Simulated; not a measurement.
# I_O in CaO: formation energy and charge states

I on an O site (I_O) in CaO (Fm3̄m), in a supercell of 54 atoms, by r²SCAN. Formation energies are given with chemical potentials of the pure elements. For O that is the O-rich limit. Other conditions shift all charge states alike, by an amount that depends on the compounds of I too. Each straight piece belongs to one charge state, whose charge is the slope; dots mark the transition levels.

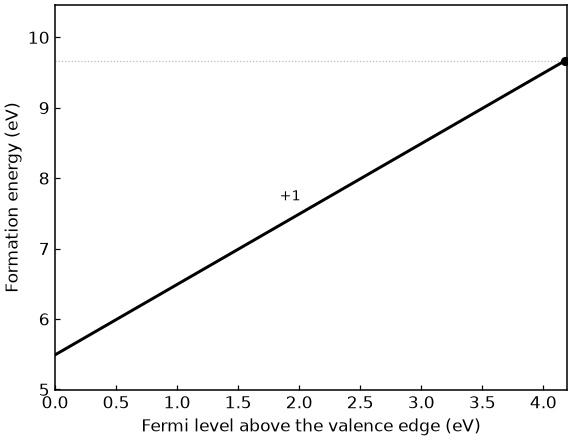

From the valence edge to the conduction edge the lowest charge state goes +1 → 0. The transition level is ε(+1/0) = 4.17 eV above the valence edge. ε(+1/0) lies so close to a band edge that a cell of 54 atoms can't tell it from a shallow level.

Charge states from +1 to −1 were run. In charge state −1 carriers would sit in a band of the host, so it is left out. Charged states carry corrections for the periodic images and the potential's zero, of up to 0.66 eV. The gap is 4.20 eV in r²SCAN, as a rule still less than the measured one. The chemical potential of I is that of the pure element; where a compound with the host's elements holds it more firmly, the true limit is lower, which raises all these energies alike and leaves the levels alone.

Values given without a source come from calculations.

Wall times in the study that this comes from, which may hold more runs than are used here, all on 4 threads of Intel Xeon Platinum 8259CL at 2.50GHz (Skylake/Cascade Lake), shared host:

| run | level | formula | atoms | charge | k-mesh | cutoff | runs | wall time |
| --- | --- | --- | --- | --- | --- | --- | --- | --- |
| relaxation of atoms | r2SCAN | Ca27IO26 | 54 | -1 | 1×1×1 | 500 eV | 1 | 5.9 min |
| relaxation of atoms | r2SCAN, spin-polarised | Ca27IO26 | 54 | 0 | 1×1×1 | 500 eV | 1 | 10 min |
| relaxation of atoms | r2SCAN | Ca27IO26 | 54 | +1 | 1×1×1 | 500 eV | 1 | 2.4 min |
| relaxation of atoms | r2SCAN, spin-polarised | Ca27IO26 | 54 | -1 | 1×1×1 | 500 eV | 1 | 5.6 min |
| SCF and bands | r2SCAN | CaO | 2 | 0 | 3×3×3 | 500 eV | 1 | 1.7 s |
| SCF, from a saved state | r2SCAN | Ca27IO26 | 54 | -1 | 2×2×2 | 500 eV | 1 | 2.2 min |
| SCF, from a saved state | r2SCAN, spin-polarised | Ca27IO26 | 54 | 0 | 2×2×2 | 500 eV | 3 | 5.3 to 6.8 min each |
| SCF and fields at the nuclei, from a saved state | r2SCAN, spin-polarised | Ca27IO26 | 54 | 0 | 2×2×2 | 500 eV | 1 | 4.6 min |
| SCF, from a saved state | r2SCAN | Ca27IO26 | 54 | +1 | 2×2×2 | 500 eV | 1 | 2.1 min |
| SCF and fields at the nuclei, from a saved state | r2SCAN, spin-polarised | Ca27IO26 | 54 | -1 | 2×2×2 | 500 eV | 1 | 5.2 min |
| SCF and bands | r2SCAN | CaO | 2 | 0 | 6×6×6 | 500 eV | 1 | 2.5 s |
| place-levels (post-processing) | r2SCAN | Ca27IO26 | 54 | 0 | – | – | 1 | 0.85 s |

Each time is that of one step. Some steps read the files of earlier runs, which need not all be listed here.
